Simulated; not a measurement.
# B2H5 (doublet): trial inputs and their diagnosis at distance B1–H4 along a hydrogen transfer = 1.194 Å

1 input is run for B2H5 (doublet) as typed; the log has to tell whether the result can be used and what must change.

Computed with an electronic-structure code, Gaussian basis. Level: the settings change from run to run.

9 further runs of the same task are left out: 3 for a mislabelled method, 5 that didn't finish, 1 set aside as unsound or not needed.

## Step 1: The geometry

The geometry derives from fragments relaxed apart (PBE0/def2-TZVP) and kept rigid, so it is no stationary point. A hydrogen atom is moved between rigid fragments.

7 atoms, charge 0, spin multiplicity 2.

Atoms are counted from 1 here; the program's logs count them from 0.

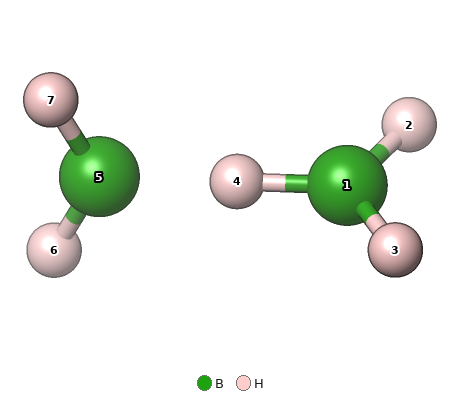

The geometry (boron green, hydrogen pink); atoms are numbered from 1 in the order of the file.

## Step 2: Input 1

The input, in.yaml:

```yaml
crystal:
  periodic: [false, false, false]
  atoms:
    - {symbol: B, position_ang: [-1.331681, 0.000000, 0.000000]}
    - {symbol: H, position_ang: [-1.928414, 1.033571, 0.000000]}
    - {symbol: H, position_ang: [-1.928414, -1.033571, 0.000000]}
    - {symbol: H, position_ang: [-0.138216, 0.000000, 0.000000]}
    - {symbol: B, position_ang: [1.356319, 0.000000, 0.000000]}
    - {symbol: H, position_ang: [1.865392, 0.000000, 1.077008]}
    - {symbol: H, position_ang: [1.865392, 0.000000, -1.077008]}
basis:
  gaussian: {orbitals: 6-31G}
magnetization: {spin_polarized: false, initial_magnetization: 1}
correlation: {method: sc_nevpt2, electrons: outside_noble_gas, active_space: {window: {electrons: 3, orbitals: 3}, states: [{multiplicity: 2, irrep: E1u, weights: [1]}]}}
```

On the command line:

```
dft run in.yaml --threads 1 --pin off --events-out ev --progress --plain --max-ram 2393MiB
```

Standard output:

```text
Functional definition: HF
  name "HF"
  cite "Fock, Z. Phys. 61, 126 (1930) doi:10.1007/BF01340294"
  parent pbe
  exchange = exact_x
  correlation = 0
the irreps are read with x along [0.000, 1.000, 0.000], y along [0.000, 0.000, 1.000] and z along [1.000, 0.000, 0.000] of the geometry given
651 factors; integrals over basis functions are off by at most 2.1e-7 eV
mean field evaluation 1: about -1414.3960 eV, gradient 1.9e1 eV
mean field evaluation 2: about -1414.3887 eV, gradient 1.9e1 eV
mean field evaluation 4: about -1416.2851 eV, gradient 1.2e1 eV
mean field evaluation 8: about -1417.0903 eV, gradient 1.7e-1 eV
mean field evaluation 16: about -1416.1708 eV, gradient 7.7e-3 eV
mean field evaluation 32: about -1416.4764 eV, gradient 2.0e-6 eV
mean field evaluation 64: about -1416.4764 eV, gradient 3.4e-5 eV
mean field -1417.09051925 eV, -52.0771160439 hartree, gradient 2.6e-6 eV, S^2 0.750000; 9 other end points of the search recorded, 0 dependent functions left out
reference -1417.09051925 eV, -52.0771160439 hartree; 8, 7 occupied and 20, 21 virtual orbitals, 651 factors
Error: the irrep E1u is not accepted for these orbitals, which take A1, B1, B2, A2, or 1 to 4
```

It took 0.3 s on 1 thread of Intel Xeon 6975P-C, shared host.

**Diagnosis.** The run stopped with an error. The symmetry label isn't in the molecule's group. Fix: name an irrep that the log lists.

## Step 3: How the runs ended

```csv
input,level,ended,cause,time
1,"NEVPT2(3,3)/6-31G",stopped by an error,the symmetry label isn't in the molecule's group,0.3 s
```

1 stopped by an error.
